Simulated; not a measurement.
# The crystal structure of Ti₅Al₁₁

Ti₅Al₁₁, tetragonal, space group P4mm (No. 99); a = 3.895 Å and c = 16.380 Å. Cell and atoms were relaxed with PBEsol.

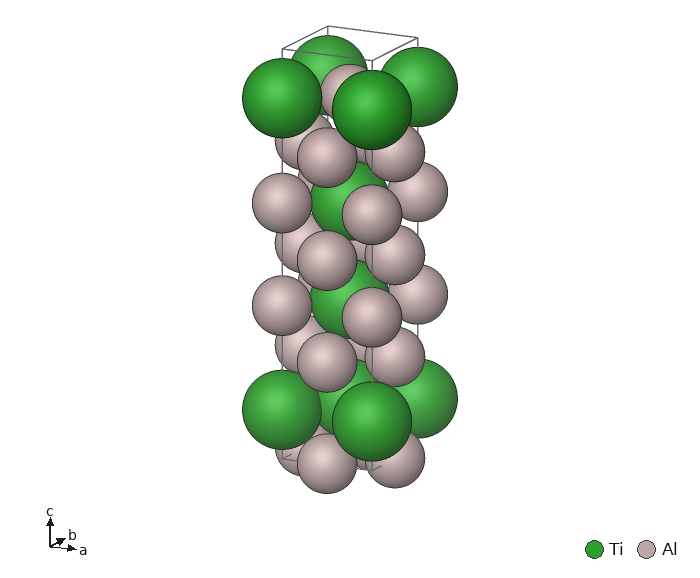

Balls are drawn so that nearest neighbours touch.

Of the 5 Ti atoms in the cell, 3 have twelve Al neighbours, 2.75–2.92 Å away, at the corners of a cuboctahedron. The other 2 have four Ti neighbours, 2.76 Å away, in a flat square. Of the 11 Al atoms in the cell, 4 have six Ti neighbours, 2.72–2.90 Å away. 5 have four Ti neighbours, 2.75–2.79 Å away, in a flat square. The other 2 have eight Al and four Ti neighbours, 2.75–2.92 Å away, at the corners of a distorted cuboctahedron.

The conventional cell holds 1 formula unit in 248.5 Å³, which makes a density of 3.58 g/cm³. The run says nothing on whether this crystal structure is the stable one.

Cost of the run (cell relaxation, PBEsol, Ti5Al11, 16 atoms, k-mesh 10×10×3, cutoff 420 eV): 42 s of wall time on 4 threads of Intel Xeon Platinum 8375C at 2.90GHz (Ice Lake), shared host.
